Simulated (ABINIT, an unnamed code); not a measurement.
**Ag (Silver): electron-phonon coupling**

How strong is the electron-phonon coupling in Ag (Silver)?

Method: DFT PBE, scalar-relativistic, plane waves, PseudoDojo norm-conserving pseudopotentials, in ABINIT 10.8.3.

**1. Starting point**

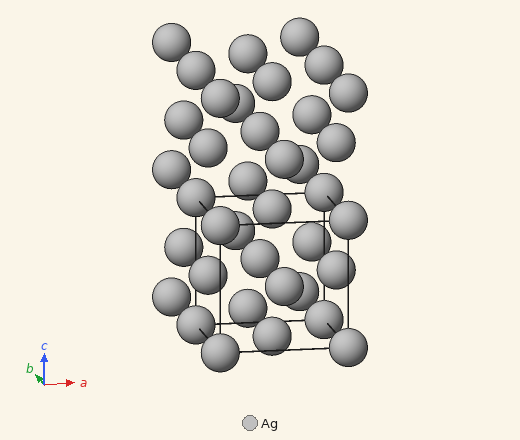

The starting structure, seen slightly off an axis (silver light grey). 1×2×2 cells are drawn. This picture shows the conventional cell, with its axes. Some periodic images of atoms are drawn too.

**2. A probe with smearing**

A first run with smearing and empty bands tells whether the crystal has a gap, which decides between fixed occupations and smearing later on.

Input file probe.abi:

```
# ground state
tolvrs 1.0d-08
prtden 1
prtwf 1

# basis, mesh and filling
ecut 37.0
ngkpt 8 8 8
nshiftk 1
shiftk 0.0 0.0 0.0
istwfk *1
occopt 7
tsmear 0.005
nband 16
nstep 100
diemac 9.0
prtebands 0
prtgsr 0

# cell and atoms
acell 5.459200992 5.459200992 5.459200992
rprim 
    0.0 0.7071067812 0.7071067812
    0.7071067812 0.0 0.7071067812
    0.7071067812 0.7071067812 0.0
ntypat 1
znucl 47
natom 1
typat 1
xred 
    0.0 0.0 0.0
pp_dirpath "./pseudo"
pseudos "Ag.upf"
```

Command:

```sh
OMP_NUM_THREADS=1 mpirun -n 8 abinit probe.abi > probe.log
```

Numbers of over 12 decimals in the logs are rounded to 6 here.

probe.abo, the main output file:

```text
[banners, grids, parts of the stress and lines that vanish by symmetry left out]
- input  file    -> probe.abi
- output file    -> probe.abo
- root for input  files -> probei
[...]
Symmetries : space group Fm -3 m (#225); Bravais cF (face-center cubic)
[...]
mpw =        1254          nfft =       27000          nkpt =          29
[...]
== DATASET  1 ==================================================================
[...]
cutoff_energies: {ecut:  37.0, pawecutdg:  -1.0, }
[...]
ETOT  1  -154.96777303297    -1.550E+02 1.262E-01 5.361E+01
 ETOT  2  -154.99262485565    -2.485E-02 4.772E-03 7.506E+01
 ETOT  3  -155.01717048841    -2.455E-02 9.693E-04 1.740E-02
 ETOT  4  -155.01717709229    -6.604E-06 1.474E-03 4.883E-04
 ETOT  5  -155.01717718850    -9.621E-08 4.415E-04 1.386E-05
 ETOT  6  -155.01717719174    -3.242E-09 3.645E-04 1.417E-07
 ETOT  7  -155.01717719177    -2.734E-11 1.765E-04 1.123E-09
 At SCF step    7       vres2   =  1.12E-09 < tolvrs=  1.00E-08 =>converged.
[...]
sigma(1 1)= -1.14510449E-04  sigma(3 2)=  0.00000000E+00
  sigma(2 2)= -1.14510449E-04  sigma(3 1)=  0.00000000E+00
  sigma(3 3)= -1.14510449E-04  sigma(2 1)=  0.00000000E+00
[...]
convergence: {deltae: -2.734E-11, res2:  1.123E-09, residm:  1.765E-04, diffor: null, }
etotal    :  -1.55017177E+02
[...]
sigma(1 1)= -1.14510449E-04  sigma(3 2)=  0.00000000E+00
  sigma(2 2)= -1.14510449E-04  sigma(3 1)=  0.00000000E+00
  sigma(3 3)= -1.14510449E-04  sigma(2 1)=  0.00000000E+00
[...]
- sigma(1 1)= -3.36901371E+00  sigma(3 2)=  0.00000000E+00
- sigma(2 2)= -3.36901371E+00  sigma(3 1)=  0.00000000E+00
- sigma(3 3)= -3.36901371E+00  sigma(2 1)=  0.00000000E+00
[...]
fcart     -0.0000000000E+00 -0.0000000000E+00 -0.0000000000E+00
           strten     -1.1451044867E-04 -1.1451044867E-04 -1.1451044867E-04
================================================================================

[key lines of the parts left out:]
pressure_GPa:   3.3690E+00
```

Run time: 3.6 s. Hardware: 8 MPI ranks of INTEL XEON PLATINUM 8581C at 2.10GHz (Emerald Rapids), shared host; 27 s of CPU time.

Read from the output:

* volume per atom: 17.05 Å³
* pressure: 3.369 GPa
* gap on the k-mesh: 0 eV

No gap opens on this mesh, so smearing is kept; the printed pressure holds the stress of the finite basis too.

**3. Relaxing the cell and atoms**

The harmonic expansion needs vanishing forces, and a free crystal bears no stress, so cell and atoms are brought to rest. Stress is more sensitive to the basis than forces are: the last 3 Ha under the cutoff are smoothed with ecutsm, and the cutoff is raised above that of the later runs.

Input file relax.abi:

```
# relaxation
ionmov 2
optcell 2
dilatmx 1.08
ntime 40
tolmxf 1.0d-05
tolvrs 1.0d-14
prtwf 0
prtden 0
chksymtnons 0

# basis, mesh and filling
ecut 46.0
ecutsm 3.0
ngkpt 12 12 12
nshiftk 1
shiftk 0.0 0.0 0.0
istwfk *1
occopt 7
tsmear 0.01
nband 16
nstep 100
diemac 1000000.0
prtebands 0
prtgsr 0

# cell and atoms
acell 5.459200992 5.459200992 5.459200992
rprim 
    0.0 0.7071067812 0.7071067812
    0.7071067812 0.0 0.7071067812
    0.7071067812 0.7071067812 0.0
ntypat 1
znucl 47
natom 1
typat 1
xred 
    0.0 0.0 0.0
pp_dirpath "./pseudo"
pseudos "Ag.upf"
```

Command:

```sh
OMP_NUM_THREADS=1 mpirun -n 8 abinit relax.abi > relax.log
```

relax.abo, the main output file:

```text
[banners, grids, parts of the stress and lines that vanish by symmetry left out]
- input  file    -> relax.abi
- output file    -> relax.abo
- root for input  files -> relaxi
[...]
Symmetries : space group Fm -3 m (#225); Bravais cF (face-center cubic)
[...]
mpw =        2200          nfft =       64000          nkpt =          72
[...]
== DATASET  1 ==================================================================
[...]
cutoff_energies: {ecut:  46.0, pawecutdg:  -1.0, }
[...]
ETOT  1  -154.96331585642    -1.550E+02 1.369E-01 1.220E+02
 ETOT  2  -154.99918218704    -3.587E-02 4.004E-03 1.412E+02
 ETOT  3  -155.01874899398    -1.957E-02 3.049E-03 2.630E-02
 ETOT  4  -155.01875427217    -5.278E-06 3.475E-03 8.752E-04
 ETOT  5  -155.01875432530    -5.312E-08 1.398E-03 1.601E-05
[...]
At SCF step   10       vres2   =  4.73E-16 < tolvrs=  1.00E-14 =>converged.
[...]
sigma(1 1)= -1.64234968E-04  sigma(3 2)=  0.00000000E+00
  sigma(2 2)= -1.64234968E-04  sigma(3 1)=  0.00000000E+00
  sigma(3 3)= -1.64234968E-04  sigma(2 1)=  0.00000000E+00
[...]
convergence: {deltae:  5.741E-12, res2:  4.732E-16, residm:  1.083E-04, diffor: null, }
etotal    :  -1.55018754E+02
[...]
ETOT  1  -155.00605471853    -1.550E+02 4.148E-05 1.047E+02
[...]
At SCF step   10       vres2   =  1.10E-15 < tolvrs=  1.00E-14 =>converged.
[...]
sigma(1 1)= -1.07638121E-04  sigma(3 2)=  0.00000000E+00
  sigma(2 2)= -1.07638121E-04  sigma(3 1)=  0.00000000E+00
  sigma(3 3)= -1.07638121E-04  sigma(2 1)=  0.00000000E+00
[...]
convergence: {deltae:  1.609E-11, res2:  1.096E-15, residm:  5.427E-06, diffor: null, }
etotal    :  -1.55018986E+02
[...]
ETOT  1  -154.96253717517    -1.550E+02 1.894E-05 4.448E+02
[...]
At SCF step   11       vres2   =  7.76E-18 < tolvrs=  1.00E-14 =>converged.
[...]
sigma(1 1)= -8.78082615E-06  sigma(3 2)=  0.00000000E+00
  sigma(2 2)= -8.78082615E-06  sigma(3 1)=  0.00000000E+00
  sigma(3 3)= -8.78082615E-06  sigma(2 1)=  0.00000000E+00
[...]
convergence: {deltae: -5.116E-12, res2:  7.755E-18, residm:  1.020E-06, diffor: null, }
etotal    :  -1.55019181E+02
[...]
ETOT  1  -155.01876738076    -1.550E+02 1.580E-06 3.345E+00
[...]
At SCF step    9       vres2   =  2.24E-16 < tolvrs=  1.00E-14 =>converged.
[...]
sigma(1 1)= -5.53211447E-07  sigma(3 2)=  0.00000000E+00
  sigma(2 2)= -5.53211447E-07  sigma(3 1)=  0.00000000E+00
  sigma(3 3)= -5.53211447E-07  sigma(2 1)=  0.00000000E+00
[...]
convergence: {deltae:  3.382E-12, res2:  2.244E-16, residm:  1.043E-06, diffor: null, }
etotal    :  -1.55019182E+02
[...]
ETOT  1  -155.01918059068    -1.550E+02 1.093E-06 1.504E-02
[...]
ETOT  7  -155.01918245033     4.604E-12 2.955E-06 8.690E-14
 ETOT  8  -155.01918245033    -2.672E-12 2.038E-06 2.157E-16
 At SCF step    8       vres2   =  2.16E-16 < tolvrs=  1.00E-14 =>converged.
[...]
sigma(1 1)= -3.19218459E-09  sigma(3 2)=  0.00000000E+00
  sigma(2 2)= -3.19218455E-09  sigma(3 1)=  0.00000000E+00
  sigma(3 3)= -3.19218457E-09  sigma(2 1)=  0.00000000E+00
[...]
convergence: {deltae: -2.672E-12, res2:  2.157E-16, residm:  2.038E-06, diffor: null, }
etotal    :  -1.55019182E+02
[...]
At Broyd/MD step   5, gradients are converged :
[...]
sigma(1 1)= -3.19218459E-09  sigma(3 2)=  0.00000000E+00
  sigma(2 2)= -3.19218455E-09  sigma(3 1)=  0.00000000E+00
  sigma(3 3)= -3.19218457E-09  sigma(2 1)=  0.00000000E+00
[...]
- sigma(1 1)= -9.39173132E-05  sigma(3 2)=  0.00000000E+00
- sigma(2 2)= -9.39173120E-05  sigma(3 1)=  0.00000000E+00
- sigma(3 3)= -9.39173124E-05  sigma(2 1)=  0.00000000E+00
[...]
fcart     -0.0000000000E+00 -0.0000000000E+00 -0.0000000000E+00
           strten     -3.1921845930E-09 -3.1921845514E-09 -3.1921845653E-09
================================================================================

[key lines of the parts left out:]
pressure_GPa:   9.3917E-05
Total energy (etotal) [Ha]= -1.55019182450334E+02
```

Wall time 50 s (8 MPI ranks); 6.6 min of CPU time.

The steps of the relaxation:

| step | energy less that of the first step (eV) | largest force (eV/Å) | volume (Å³) |
| --- | --- | --- | --- |
| 1 | 0.0000 | 0.0000 | 17.05 |
| 2 | -0.0063 | 0.0000 | 17.30 |
| 3 | -0.0116 | 0.0000 | 17.81 |
| 4 | -0.0117 | 0.0000 | 17.86 |
| 5 | -0.0117 | 0.0000 | 17.86 |

| conventional cell, symmetrised | before | after | change |
| --- | --- | --- | --- |
| a (Å) | 4.085 | 4.150 | +1.6 % |
| b (Å) | 4.085 | 4.150 | +1.6 % |
| c (Å) | 4.085 | 4.150 | +1.6 % |
| volume (Å³/atom) | 17.05 | 17.86 | +4.8 % |

Final coordinates:

```xyz
1
Lattice="0.0000 2.0748 2.0748 2.0748 0.0000 2.0748 2.0748 2.0748 0.0000" Properties=species:S:1:pos:R:3 pbc="T T T"
Ag    0.0000    0.0000    0.0000
```

This step gave:

```
volume per atom : 17.86 Å³
pressure        : 9.39e-5 GPa
```

The volume changes by +4.8 % in this run and stands +4.8 % from the first cell.

**4. Self-consistent run for the response**

The response is built on these wavefunctions, so the potential is converged far more tightly than an energy would need. Smearing stays on, as the first look found no gap above 0.3 eV.

Input file gs.abi:

```
# ground state
tolvrs 1.0d-16
prtden 1
prtwf 1

# basis, mesh and filling
ecut 37.0
ngkpt 12 12 12
nshiftk 1
shiftk 0.0 0.0 0.0
istwfk *1
occopt 7
tsmear 0.01
nband 16
nstep 100
diemac 1000000.0
prtebands 0
prtgsr 0

# cell and atoms
acell 5.544751474 5.544751474 5.544751474
rprim 
    0.0 0.7071067812 0.7071067812
    0.7071067812 0.0 0.7071067812
    0.7071067812 0.7071067812 0.0
ntypat 1
znucl 47
natom 1
typat 1
xred 
    0.0 0.0 0.0
pp_dirpath "./pseudo"
pseudos "Ag.upf"
```

Command:

```sh
OMP_NUM_THREADS=1 mpirun -n 8 abinit gs.abi > gs.log
```

gs.abo, the main output file:

```text
[banners, grids, parts of the stress and lines that vanish by symmetry left out]
- input  file    -> gs.abi
- output file    -> gs.abo
- root for input  files -> gsi
[...]
Symmetries : space group Fm -3 m (#225); Bravais cF (face-center cubic)
[...]
mpw =        1316          nfft =       32768          nkpt =          72
[...]
== DATASET  1 ==================================================================
[...]
cutoff_energies: {ecut:  37.0, pawecutdg:  -1.0, }
[...]
ETOT  1  -154.96738844709    -1.550E+02 1.005E-01 5.833E+01
 ETOT  2  -154.99950931416    -3.212E-02 3.546E-03 6.847E+01
 ETOT  3  -155.01865742560    -1.915E-02 1.705E-03 1.340E-02
 ETOT  4  -155.01866172681    -4.301E-06 9.738E-04 4.681E-04
 ETOT  5  -155.01866177381    -4.699E-08 5.915E-04 8.486E-06
[...]
ETOT 10  -155.01866177447     6.764E-12 6.540E-05 6.975E-16
 ETOT 11  -155.01866177447    -7.674E-13 1.597E-05 8.290E-20
 At SCF step   11       vres2   =  8.29E-20 < tolvrs=  1.00E-16 =>converged.
[...]
sigma(1 1)=  6.17986422E-05  sigma(3 2)=  0.00000000E+00
  sigma(2 2)=  6.17986422E-05  sigma(3 1)=  0.00000000E+00
  sigma(3 3)=  6.17986422E-05  sigma(2 1)=  0.00000000E+00
[...]
convergence: {deltae: -7.674E-13, res2:  8.290E-20, residm:  1.597E-05, diffor: null, }
etotal    :  -1.55018662E+02
[...]
sigma(1 1)=  6.17986422E-05  sigma(3 2)=  0.00000000E+00
  sigma(2 2)=  6.17986422E-05  sigma(3 1)=  0.00000000E+00
  sigma(3 3)=  6.17986422E-05  sigma(2 1)=  0.00000000E+00
[...]
- sigma(1 1)=  1.81817882E+00  sigma(3 2)=  0.00000000E+00
- sigma(2 2)=  1.81817882E+00  sigma(3 1)=  0.00000000E+00
- sigma(3 3)=  1.81817882E+00  sigma(2 1)=  0.00000000E+00
[...]
fcart     -0.0000000000E+00 -0.0000000000E+00 -0.0000000000E+00
           strten      6.1798642155E-05  6.1798642155E-05  6.1798642155E-05
================================================================================

[key lines of the parts left out:]
pressure_GPa:  -1.8182E+00
```

Run time: 6.8 s. Hardware: 8 MPI ranks; 53 s of CPU time.

This step gave:

```yaml
pressure: -1.818 GPa
```

The cell stands at -1.8 GPa: the relaxation ran with a smoothed and higher cutoff, and the difference is a stress of the finite basis.

(Continued in part 2 of 6.)

[Host names and launcher messages were left out of these logs when they were recorded.]

[Logs are printed without paths, hosts, clocks, repeated set-up lines and the standing remarks that a program may print on its own settings, such as how far it seeks lower states.]

[Hosts, paths, dates, database ids (printed as entryN), source tags and the programs' standing remarks are cut or masked in the printed files.]
